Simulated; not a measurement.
# Collinear magnetic orders of GdNi

Wanted: the moments of GdNi and the energy of each order that was tried.

Method: PBEsol with U = 6 eV on Gd f; plane-wave spin-polarised DFT, collinear, default PAW files, self-consistent single point.

## Step 1: The structure

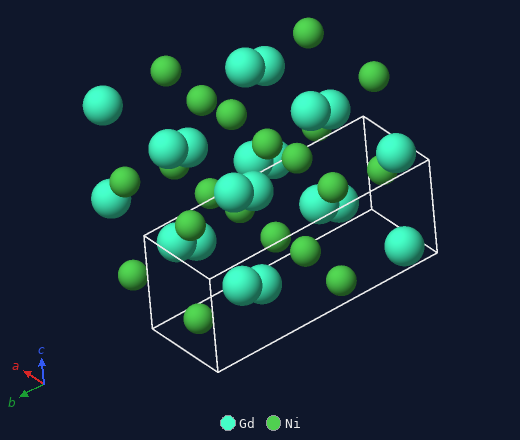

The starting structure, seen from a free direction (gadolinium teal, nickel green). 2×1×2 cells are drawn. This picture shows the conventional cell, with its axes. Some periodic images of atoms are drawn too.

## Step 2: Order 1, typed as ferro ++++

The first start has every moment pointing the same way.

input.yaml

```yaml
crystal:
  lattice:
    - [1.889, -5.1825, 0.0]
    - [1.889, 5.1825, 0.0]
    - [0.0, 0.0, 4.221]
  atoms:
    - { symbol: Gd, position: [0.86, 0.14, 0.25], spin: 7.0 }
    - { symbol: Gd, position: [0.14, 0.86, 0.75], spin: 7.0 }
    - { symbol: Ni, position: [0.572, 0.428, 0.25], spin: 1.0 }
    - { symbol: Ni, position: [0.428, 0.572, 0.75], spin: 1.0 }
magnetization:
  spin_polarized: true
kpoints:
  mp_grid: { grid: [10, 10, 8] }
hamiltonian:
  xc: pbesol
  hubbard: { sites: [{ species: Gd, l: f, u_eff: 6.0 }] }
scf:
  occupations: { method: fermi_dirac, width: 0.15 }
checkpoint:
  write: ground.run
  compress: false
  write_wavefunctions: false
  write_every: 100000
```

Started as:

```console
$ dft run input.yaml --threads 2 --pin off --max-ram 5120MiB --backend cpu --events-out ev --progress --plain --runs-dir out
```

Numbers of over 12 decimals in the logs are rounded to 6 here.

Log:

```text
Gd: projections on atomic orbitals take those of the free atom [Kr 4d10] 4f7 5s2 5p6 5d1 6s2, of charge +0.00 (hamiltonian.pseudopotentials.projection_atoms); the dataset's partial waves leave at most 2.5e-4 of an orbital's norm unspanned inside its sphere
Ni: projections on atomic orbitals take those of the free atom [Ne] 3s2 3p6 3d8 4s2, of charge +0.00 (hamiltonian.pseudopotentials.projection_atoms); the dataset's partial waves leave at most 1.6e-6 of an orbital's norm unspanned inside its sphere
band count auto-derived: 54 (N_el = 72.0; filled up to band 36; 53 by the electrons, moments and atoms)
Engine: dft, aarch64-unknown-linux-gnu
Pseudopotentials: kind: paw
Pseudopotential: Gd, paw, valence charge 18, recommended cutoff 420 eV (normal), Gd.paw
Pseudopotential: Ni, paw, valence charge 18, recommended cutoff 420 eV (normal), Ni.paw
Functional definition: PBEsol
  exchange = pbesol_x
  correlation = pbesol_c
Crystal: 4 atoms, lattice volume = 82.645 Å³
Basis set: ecut = 420 eV, 1637 PW (Γ)
Bands: 54, of which v1, the nominal top of the filled ones, is band 36 counted from 1 (35 counted from 0)
Symmetry: 8 space group operations
Space group: Cmcm (ITA 63), of the structure as read, at distance tolerance 4.4e-5 Å
Magnetic group: BNS 63.457 (UNI 555), of the structure as read, at distance tolerance 4.4e-5 Å
k-points: 155 of 800
Non-local potential: Gd, projectors of the file, l = 0: 3, l = 1: 2, l = 2: 2, l = 3: 3
Non-local potential: Ni, projectors of the file, l = 0: 3, l = 1: 2, l = 2: 3, l = 3: 1
PAW form: soft (Blöchl's): semilocal exchange-correlation on the pseudo side does not see the compensation charge
PAW frozen core: Gd, regenerated for the run's functional, and the local potential with it (the file was generated under x = pbe(κ = 0.804, μ = 0.219515), c = pbe(β = 0.066725))
PAW frozen core: Ni, regenerated for the run's functional, and the local potential with it (the file was generated under x = pbe(κ = 0.804, μ = 0.219515), c = pbe(β = 0.066725))
PAW one-centre angular grid: Gd, 590 points (default); XC on 64 Gauss nodes
PAW one-centre angular grid: Ni, 590 points (default); XC on 64 Gauss nodes
Initial density: superposition of atomic densities (chi_scale 0.1, normalization cell)
Starting moments: Σ|m| = 2 μB on 2 of 4 sites
Initial wavefunctions: pseudopotential atomic-orbital guess
Functional: x = pbesol(κ = 0.804, μ = 0.123457), c = pbesol(β = 0.046)
SCF iter   1: F=—  HF=-30069.517946 eV  |F-HF|=—  |Δ(HF+E_count)|=         —  Δρ=1.51e-1 (↑2.36e-2 ↓1.51e-1)  dr2=2.78e1  dr2_m=3.47e0  M=14.508 μB ∫|m|=14.510 μB  β_m=0.30  ethr=3.10e-3  ⟨swp⟩=5.2  Hψ=56559  notcnv=0  defer=445
preconditioner: auto → Kerker (q_TF=auto, 2.666 Å⁻¹)  [metal: Δε(μ)=0.019 eV  Ē_g=12.232 eV  σ=0.150 eV  W_gap=0.03  n_scr=26 (ndim 8)  ℏωp=29.5 eV  f_vac=0.000  D(μ)=2.17/eV (n_scr^D=12)]
spin=Collinear: Kerker preconditioning applied to the charge; magnetization (m = ρ↑ − ρ↓) channel mixes plain (no charge-response kernel on spin).
SCF iter   2: F=—  HF=-30067.952337 eV  |F-HF|=—  |Δ(HF+E_count)|=    1.57e0  Δρ=7.34e-2 (↑7.34e-2 ↓4.40e-2)  dr2=3.69e0  dr2_m=1.38e0  M=14.710 μB ∫|m|=14.711 μB  β_m=0.31  ethr=3.10e-3  ⟨swp⟩=2.5  Hψ=37241  notcnv=0
SCF iter   3: F=—  HF=-30067.812213 eV  |F-HF|=—  |Δ(HF+E_count)|=   1.40e-1  Δρ=7.47e-2 (↑1.19e-2 ↓7.47e-2)  dr2=7.21e0  dr2_m=1.16e0  M=14.561 μB ∫|m|=14.562 μB  β_m=0.11  ethr=3.10e-3  ⟨swp⟩=2.0  Hψ=32648  notcnv=0
SCF iter   4: F=—  HF=-30067.458921 eV  |F-HF|=—  |Δ(HF+E_count)|=   3.53e-1  Δρ=4.30e-2 (↑4.30e-2 ↓2.53e-2)  dr2=1.24e0  dr2_m=5.57e-1  M=14.642 μB ∫|m|=14.643 μB  β_m=0.33  ethr=3.10e-3  ⟨swp⟩=2.6  Hψ=27136  notcnv=0
SCF iter   5: F=—  HF=-30067.149702 eV  |F-HF|=—  |Δ(HF+E_count)|=   3.09e-1  Δρ=1.64e-2 (↑1.64e-2 ↓4.78e-3)  dr2=2.33e-1  dr2_m=3.60e-2  M=14.586 μB ∫|m|=14.860 μB  β_m=0.66  ethr=1.72e-3  ⟨swp⟩=3.5  Hψ=37900  notcnv=0
SCF iter   6: F=—  HF=-30067.170881 eV  |F-HF|=—  |Δ(HF+E_count)|=   2.12e-2  Δρ=4.59e-3 (↑4.59e-3 ↓2.67e-3)  dr2=9.39e-3  dr2_m=8.74e-3  M=14.602 μB ∫|m|=14.979 μB  β_m=0.83  ethr=3.23e-4  ⟨swp⟩=2.0  Hψ=24498  notcnv=0
SCF iter   7: F=—  HF=-30067.172676 eV  |F-HF|=—  |Δ(HF+E_count)|=   1.80e-3  Δρ=1.45e-3 (↑1.07e-3 ↓1.45e-3)  dr2=6.54e-4  dr2_m=1.04e-3  M=14.616 μB ∫|m|=15.095 μB  β_m=0.92  ethr=1.30e-5  ⟨swp⟩=2.1  Hψ=26607  notcnv=0
SCF iter   8: F=—  HF=-30067.173075 eV  |F-HF|=—  |Δ(HF+E_count)|=   3.99e-4  Δρ=1.26e-3 (↑1.26e-3 ↓2.14e-4)  dr2=1.92e-3  dr2_m=2.35e-4  M=14.622 μB ∫|m|=15.136 μB  β_m=0.92  ethr=9.08e-7  ⟨swp⟩=2.0  Hψ=27712  notcnv=0
Initial density: handed on by an earlier stage of this run
Starting moments: Σ|m| = 2 μB on 2 of 4 sites; this step starts from the density that it was given
SCF iter   1: F=—  HF=-30067.173081 eV  |F-HF|=—  |Δ(HF+E_count)|=         —  Δρ=1.24e-3 (↑1.24e-3 ↓2.32e-4)  dr2=1.94e-3  dr2_m=2.25e-4  M=14.622 μB ∫|m|=15.135 μB  ethr=1.39e-6  ⟨swp⟩=7.3  Hψ=89641  notcnv=0  defer=166
iteration 1: the SCF starts in the orbital order of the open f shells that the search before it chose, by its bands or by converging an SCF in each of two, with that order's moments; no other order was found more than 0.2 meV higher (one found slightly lower counts as degenerate)
preconditioner: auto → Kerker (q_TF=auto, 2.666 Å⁻¹)  [metal: Δε(μ)=0.009 eV  Ē_g=11.534 eV  σ=0.150 eV  W_gap=0.01  n_scr=26 (ndim 8)  ℏωp=29.5 eV  f_vac=0.000  D(μ)=3.07/eV (n_scr^D=26)]
spin=Collinear: Kerker preconditioning applied to the charge; magnetization (m = ρ↑ − ρ↓) channel mixes plain (no charge-response kernel on spin).
SCF iter   2: F=—  HF=-30067.192681 eV  |F-HF|=—  |Δ(HF+E_count)|=         —  Δρ=1.03e-2 (↑1.03e-2 ↓8.80e-3)  dr2=2.68e-1  dr2_m=4.61e-4  M=14.627 μB ∫|m|=15.103 μB  β_m=0.30  ethr=1.39e-6  ⟨swp⟩=2.4  Hψ=33656  notcnv=0
Mixer restart at iter 2: flushing history
SCF iter   3: F=—  HF=-30067.190202 eV  |F-HF|=—  |Δ(HF+E_count)|=   2.48e-3  Δρ=1.07e-2 (↑1.07e-2 ↓8.58e-3)  dr2=2.07e-1  dr2_m=8.71e-4  M=14.615 μB ∫|m|=15.168 μB  β_m=0.22  ethr=1.39e-6  ⟨swp⟩=4.0  Hψ=43519  notcnv=0
SCF iter   4: F=—  HF=-30067.173543 eV  |F-HF|=—  |Δ(HF+E_count)|=   1.67e-2  Δρ=5.48e-4 (↑5.48e-4 ↓4.95e-4)  dr2=2.78e-3  dr2_m=1.78e-5  M=14.622 μB ∫|m|=15.137 μB  β_m=0.45  ethr=1.39e-6  ⟨swp⟩=3.0  Hψ=34725  notcnv=0  defer=8
SCF iter   5: F=—  HF=-30067.173096 eV  |F-HF|=—  |Δ(HF+E_count)|=   4.46e-4  Δρ=1.49e-3 (↑1.49e-3 ↓9.93e-4)  dr2=3.71e-3  dr2_m=4.90e-5  M=14.622 μB ∫|m|=15.150 μB  β_m=0.72  ethr=1.39e-6  ⟨swp⟩=2.2  Hψ=27921  notcnv=0  defer=17
SCF iter   6: F=—  HF=-30067.173015 eV  |F-HF|=—  |Δ(HF+E_count)|=   8.10e-5  Δρ=9.99e-4 (↑9.99e-4 ↓6.79e-4)  dr2=1.64e-3  dr2_m=2.02e-5  M=14.622 μB ∫|m|=15.151 μB  β_m=0.86  ethr=1.39e-6  ⟨swp⟩=1.0  Hψ=16740  notcnv=0  defer=20
SCF iter   7: F=—  HF=-30067.172895 eV  |F-HF|=—  |Δ(HF+E_count)|=   1.20e-4  Δρ=1.37e-4 (↑9.75e-5 ↓1.37e-4)  dr2=4.60e-5  dr2_m=8.09e-7  M=14.624 μB ∫|m|=15.151 μB  β_m=0.74  ethr=1.39e-6  ⟨swp⟩=2.0  Hψ=19366  notcnv=0  defer=34
SCF iter   8: F=—  HF=-30067.172891 eV  |F-HF|=—  |Δ(HF+E_count)|=   4.49e-6  Δρ=1.11e-4 (↑8.74e-5 ↓1.11e-4)  dr2=2.85e-5  dr2_m=1.21e-7  M=14.624 μB ∫|m|=15.152 μB  β_m=0.87  ethr=6.39e-8  ⟨swp⟩=1.5  Hψ=18925  notcnv=0  defer=34
SCF iter   9: F=—  HF=-30067.172889 eV  |F-HF|=—  |Δ(HF+E_count)|=   1.47e-6  Δρ=2.98e-5 (↑2.98e-5 ↓1.04e-5)  dr2=1.20e-6  dr2_m=7.59e-8  M=14.624 μB ∫|m|=15.154 μB  β_m=0.94  ethr=3.96e-8  ⟨swp⟩=1.0  Hψ=16743  notcnv=0  defer=31
SCF iter  10: F=—  HF=-30067.172889 eV  |F-HF|=—  |Δ(HF+E_count)|=   5.87e-9  Δρ=1.70e-5 (↑1.70e-5 ↓8.66e-6)  dr2=4.71e-7  dr2_m=1.35e-8  M=14.624 μB ∫|m|=15.154 μB  β_m=0.95  ethr=1.67e-9  ⟨swp⟩=1.5  Hψ=17938  notcnv=0  defer=33
SCF iter  11: F=-30067.172889 eV  HF=-30067.172889 eV  |F-HF|=3.77e-9  |Δ(HF+E_count)|=   3.07e-8  Δρ=1.50e-6 (↑1.50e-6 ↓5.10e-7)  dr2=3.09e-9  dr2_m=3.80e-10  M=14.624 μB ∫|m|=15.154 μB  ethr=1.39e-10  ⟨swp⟩=2.0  Hψ=40980  notcnv=0
SCF 1 converged in 11 iterations: F = -30067.172889 eV  dr2 = 3.09e-9
  greatest PAW one-centre occupation: 1.001 electrons in one spin orbital (limit 2), on the Ni atom at site 3 (counted from 0), in its partial waves of l = 1
SCF converged after 19 iterations (8 of them in the search for the orbital order of the open f shells)
Magnetization: 14.6240 μB (43.3120 up, 28.6880 down)
Absolute magnetization: 15.1540 μB (∫|ρ↑−ρ↓|, with the PAW one-centre terms)
Spin contamination: 0.1214 ħ² per cell (⟨S²⟩ above its minimum at these occupations)
Per-site moments (μB) at R_I (Å): [(7.120005, 1.195311), (7.120005, 1.195311), (-0.118333, 1.066290), (-0.118333, 1.066290)]
Free energy (F): -30067.172889 eV
Harris-Foulkes:  -30067.172889 eV  (|F-HF|=3.77e-9)
Internal energy: -30066.944421 eV  (E = F + TS)
E sigma→0 (E₀):  -30067.058655 eV
Entropy (-TS):   -0.228468 eV (-57.117 meV/atom)
Fermi energy:    14.462612 eV
--- Per-component energies (eV) ---
  E_band       = -714.896236
  E_kinetic    = 1379.889637
  E_local      = -12514.837638  (includes V_loc(G=0)·N_el)
  E_nonlocal   = 1855.160053
  E_hartree    = 5298.713391
  E_xc         = -632.962417
  E_vxc        = -724.304210  (∫ρ·V_xc dr)
  E_hubbard    = 0.151166  (on-site DFT+U / exact-exchange correction)
  E_vhub       = -41.805695  (the Hubbard potential's part of the band-sum identity)
  E_paw        = -15886.521841  (= ΣΔE_a)
  E_vpaw       = -1266.431018  (= ΣTr[D̂ρ^β])
  E_aug_tail   = 0.000963  (compensation charges beyond the density's cutoff)
  E_ewald      = -9568.254655
  E_core_change = 1.716919  (= ΣΔE_core)
  E_smearing   = -0.228468  (= −TS)
  E_closure    = -0.000000  (closes the sum)
  Σ components = -30067.172889   (vs F -30067.172889, Δ=0.00e0)
Occupation matrices written to <dir>
```

Elapsed: 1.7 min, on 2 threads of Arm Neoverse V2, shared host; peak memory 1.3 GiB; 3.3 min of CPU time.

Reading the cycles: dr2 is the Hartree energy of the density residual (eV), the measure of convergence; HF is the Harris–Foulkes estimate of the energy, which meets the free energy F at convergence.

Site moment by atom:

```tsv
atom	site moment (μB)
Gd1	7.12
Gd2	7.12
Ni3	-0.12
Ni4	-0.12
```

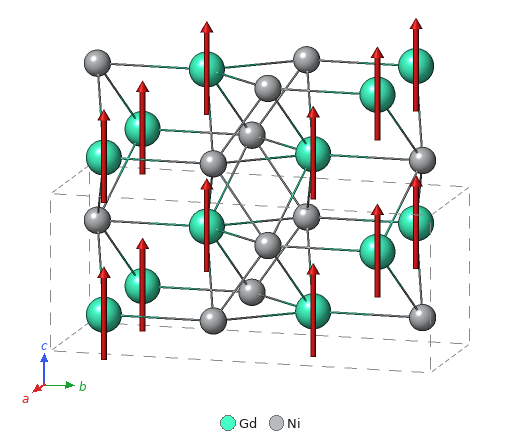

Site moment as arrows, the longest 7.12 μB. Up and down stand for the sign. Arrows give size and sign along the axis of quantisation, drawn up and down the page. 1×1×2 conventional cells are drawn. Some periodic images of atoms are drawn too.

The run ends ferromagnetic, with moments up to 7.12 μB; some typed moments fell under 0.15 μB.

## Step 3: Start 2: antiferro +−−+

Now an order with opposed moments, at the same cutoff and smearing.

input.yaml, the sections that differ from step 2:

```yaml
crystal:
  lattice:
    - [1.889, -5.1825, 0.0]
    - [1.889, 5.1825, 0.0]
    - [0.0, 0.0, 4.221]
  atoms:
    - { symbol: Gd, position: [0.86, 0.14, 0.25], spin: 7.0 }
    - { symbol: Gd, position: [0.14, 0.86, 0.75], spin: -7.0 }
    - { symbol: Ni, position: [0.572, 0.428, 0.25], spin: -1.0 }
    - { symbol: Ni, position: [0.428, 0.572, 0.75], spin: 1.0 }
output:
  write_density: true
  write_potential: true
  elf: true
  volumetric_format: npy
# magnetization, kpoints, hamiltonian, scf, checkpoint: as in step 2
```

Log:

```text
[...]
Crystal: 4 atoms, lattice volume = 82.645 Å³
Basis set: ecut = 420 eV, 1637 PW (Γ)
Bands: 54, of which v1, the nominal top of the filled ones, is band 36 counted from 1 (35 counted from 0)
Symmetry: 4 space group operations
[...]
k-points: 155 of 800 (time reversal used)
[...]
Starting moments: Σ|m| = 2 μB on 2 of 4 sites
Starting magnetic order: antiferromagnet; an inversion exchanges its spin sublattices: spin-degenerate at every k-point
[...]
SCF iter   1: F=—  HF=-30069.521154 eV  |F-HF|=—  |Δ(HF+E_count)|=         —  Δρ=1.08e-1 (↑1.08e-1 ↓1.08e-1)  dr2=2.77e1  dr2_m=3.41e0  M=-0.000 μB ∫|m|=14.440 μB  β_m=0.30  ethr=3.10e-3  ⟨swp⟩=5.0  Hψ=54850  notcnv=0  defer=658
[...]
SCF iter   1: F=—  HF=-30067.141821 eV  |F-HF|=—  |Δ(HF+E_count)|=         —  Δρ=2.52e-4 (↑2.52e-4 ↓2.52e-4)  dr2=2.49e-4  dr2_m=5.98e-7  M=-0.000 μB ∫|m|=14.551 μB  ethr=2.75e-7  ⟨swp⟩=1.3  Hψ=110604  notcnv=0
eigensolver tolerance schedule calibrated: the retry pair's looser diagonalisation under-reported the residual by θ = 0.18 (0.26/decade); ethr = c·dr2/N_el runs at the constant in force after the calibration composes with the one it found (an armed cap, an earlier calibration), c = 1.4e-2
[...]
SCF iter   2: F=—  HF=-30067.144339 eV  |F-HF|=—  |Δ(HF+E_count)|=         —  Δρ=3.45e-3 (↑3.45e-3 ↓3.45e-3)  dr2=3.54e-2  dr2_m=7.83e-6  M=-0.000 μB ∫|m|=14.542 μB  β_m=0.30  ethr=5.00e-8  ⟨swp⟩=4.4  Hψ=40952  notcnv=0
[...]
SCF iter  11: F=-30067.141792 eV  HF=-30067.141792 eV  |F-HF|=3.94e-9  |Δ(HF+E_count)|=   1.81e-9  Δρ=1.38e-6 (↑1.17e-6 ↓1.38e-6)  dr2=4.57e-9  dr2_m=4.06e-11  M=0.000 μB ∫|m|=14.550 μB  ethr=1.01e-11  ⟨swp⟩=2.0  Hψ=46296  notcnv=0
SCF 1 converged in 11 iterations: F = -30067.141792 eV  dr2 = 4.57e-9
[...]
SCF converged after 21 iterations (10 of them in the search for the orbital order of the open f shells)
Magnetization: 0.0000 μB (36.0000 up, 36.0000 down)
Absolute magnetization: 14.5500 μB (∫|ρ↑−ρ↓|, with the PAW one-centre terms)
[...]
Per-site moments (μB) at R_I (Å): [(7.070777, 1.195311), (-7.070777, 1.195311), (0.013248, 1.066290), (-0.013248, 1.066290)]
Free energy (F): -30067.141792 eV
[...]
Internal energy: -30066.910174 eV  (E = F + TS)
E sigma→0 (E₀):  -30067.025983 eV
Entropy (-TS):   -0.231618 eV (-57.905 meV/atom)
Fermi energy:    14.456380 eV
[...]
--- Band table (eV; the first three rows and the last of 310) ---
  k-point 0 ↑: bands = [... 32 lower, 13.1756, 13.2635, 13.3677, 15.3821, 15.5798, 15.6673, 16.4441, 16.5837, ... 14 higher]
  k-point 1 ↑: bands = [... 32 lower, 13.1830, 13.2863, 13.4150, 15.1488, 15.5780, 15.6576, 16.1652, 16.4546, ... 14 higher]
  k-point 2 ↑: bands = [... 32 lower, 13.3441, 13.3739, 13.5575, 14.4634, 15.4726, 15.6559, 15.7279, 16.1397, ... 14 higher]
  k-point 154 ↓: bands = [... 32 lower, 12.8762, 13.1459, 13.2042, 14.1478, 14.1799, 16.2961, 16.3187, 16.7409, ... 14 higher]
Occupation matrices written to <dir>
```

Wall time 3.3 min (2 threads); peak memory 1.4 GiB; 6.4 min of CPU time.

Site moment by atom:

```tsv
atom	site moment (μB)
Gd1	7.07
Gd2	-7.07
Ni3	0.01
Ni4	-0.01
```

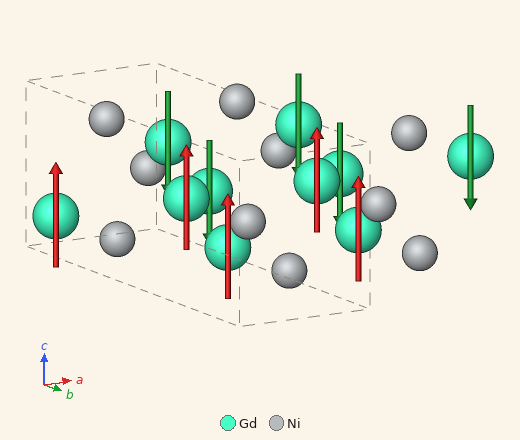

Site moment as arrows, the longest 7.07 μB. Up and down stand for the sign. Arrows give size and sign along the axis of quantisation, drawn up and down the page. The two directions have two colours. 2×1×1 conventional cells are drawn. Some periodic images of atoms are drawn too.

The run ends antiferromagnetic, with moments up to 7.07 μB; some typed moments fell under 0.15 μB, 7.77 meV an atom above the first run in free energy.

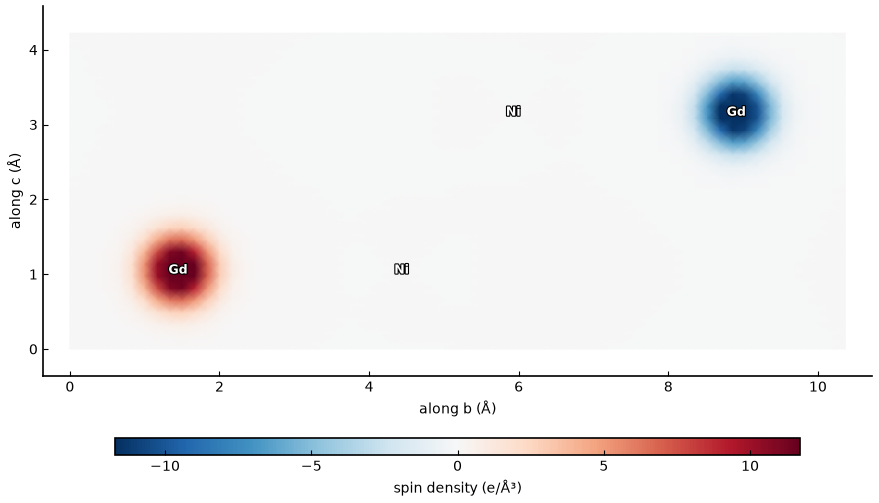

Spin density in the bc plane of the conventional cell at fractional x = 0.000, with atoms of Gd and Ni within 0.2 Å of it.

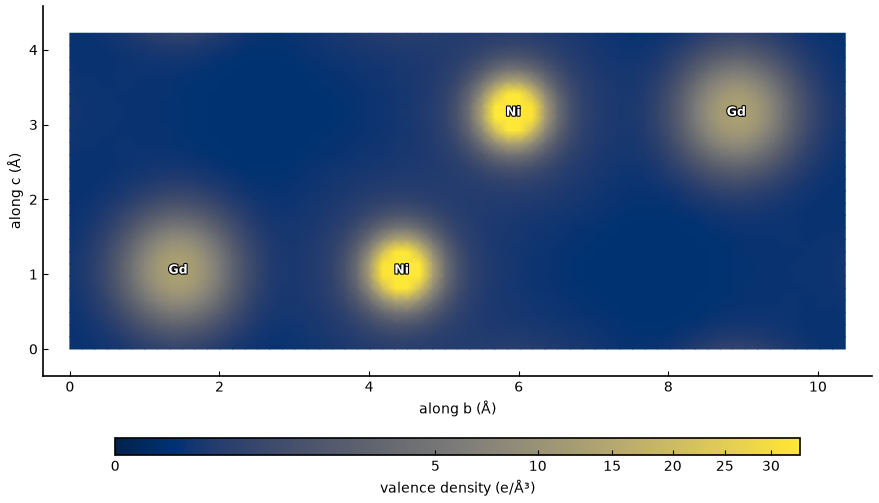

Valence density in the bc plane of the conventional cell at fractional x = 0.000, with atoms of Gd and Ni within 0.2 Å of it. It is the smooth field of the valence electrons, not physical close to the nuclei. The colour scale is stretched toward low values.

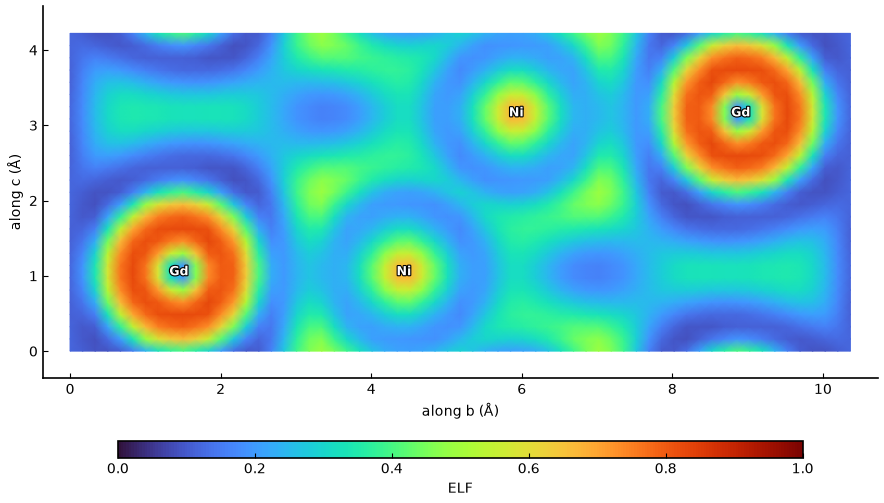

ELF in the bc plane of the conventional cell at fractional x = 0.000, with atoms of Gd and Ni within 0.2 Å of it. It is the smooth field of the valence electrons, not physical close to the nuclei.

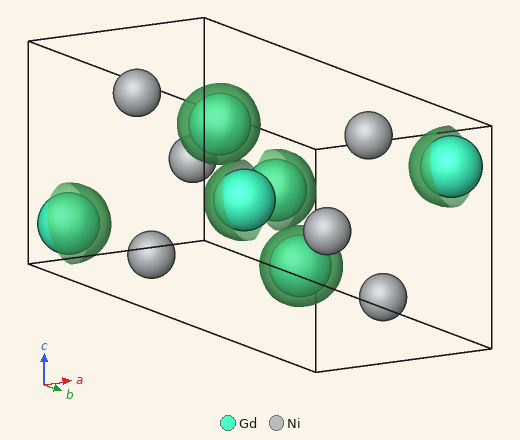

Surface of ELF = 0.77.

(Continued in part 2 of 2.)

[Logs and program files are shortened in this print: banners, set-up blocks, solver, clock and traceback lines can be left out without a mark of their own.]

[Logs are printed without paths, hosts, clocks, repeated set-up lines and the standing remarks that a program may print on its own settings, such as how far it seeks lower states.]

[Hosts, paths, dates, database ids (printed as entryN), source tags and the programs' standing remarks are cut or masked in the printed files.]

[Where a cell is said to come from a database of computed structures, the database is the Materials Project.]
